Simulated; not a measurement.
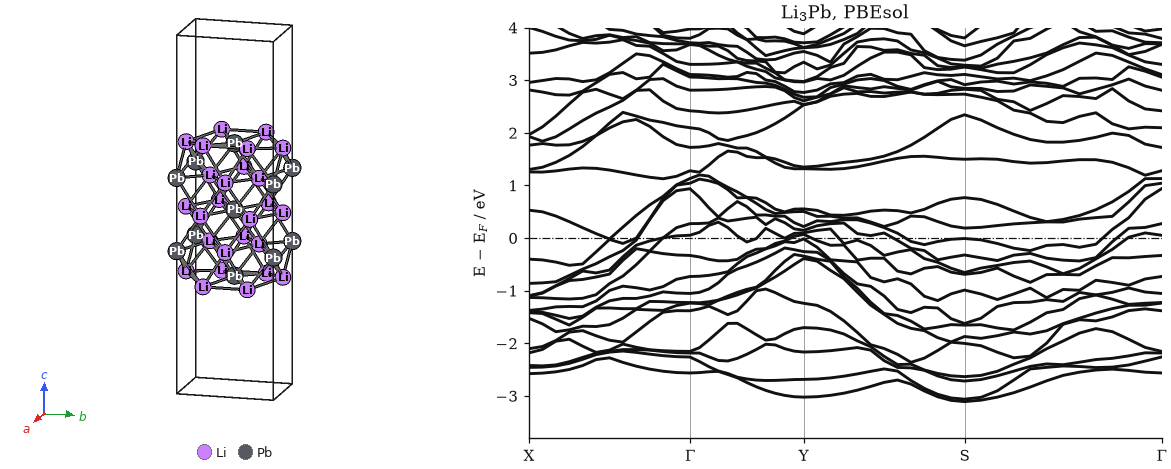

Band structure, beside the structure. Energies are counted from the Fermi level.

System: a (110) slab cut from Li₃Pb (Fm-3m), ended by Li₃Pb planes, 20 atoms in the cell.

```
Li Pb
1.0
     4.67812    0.00000    0.00000
     0.00000    6.61586    0.00000
     0.00000    0.00000   24.35624
Li Pb
15 5
Direct
  0.50000 0.00000 0.31969
  0.00000 0.72919 0.30301
  0.00000 0.27081 0.30301
  0.00000 0.50000 0.40292
  0.50000 0.24621 0.40833
  0.50000 0.75379 0.40833
  0.50000 0.00000 0.50000
  0.00000 0.75536 0.50000
  0.00000 0.24464 0.50000
  0.00000 0.50000 0.59708
  0.50000 0.24621 0.59167
  0.50000 0.75379 0.59167
  0.50000 0.00000 0.68031
  0.00000 0.72919 0.69699
  0.00000 0.27081 0.69699
  0.50000 0.50000 0.31525
  0.00000 0.00000 0.39788
  0.50000 0.50000 0.50000
  0.00000 0.00000 0.60212
  0.50000 0.50000 0.68475
```

DFT PBEsol, scalar-relativistic, plane waves, PAW, no spin polarisation, 8×5×1 k mesh, Gaussian smearing of 0.1 eV.

Metal, semiconductor or insulator?

A metal: bands cross the Fermi level along this path.

Which levels at Γ lie nearest to the Fermi level?

At Γ the nearest levels lie 0.33 eV below and 0.05 eV above the Fermi level.

On which lines of the path do bands cross the Fermi level?

Bands cross the Fermi level on every line of the path.

Spin-orbit coupling is left out, which matters for Pb.

Run time: the PBEsol single point behind this (20 atoms in its input) took 1.9 min on 4 threads of Intel Xeon Platinum 8488C (Sapphire Rapids), with a peak memory of 3.6 GiB. Launch command: `dft run input.yaml --threads 4 --pin off --max-ram 10240MiB --backend cpu --events-out ev --progress --plain --runs-dir out`. The host was shared, and the program was a development build.
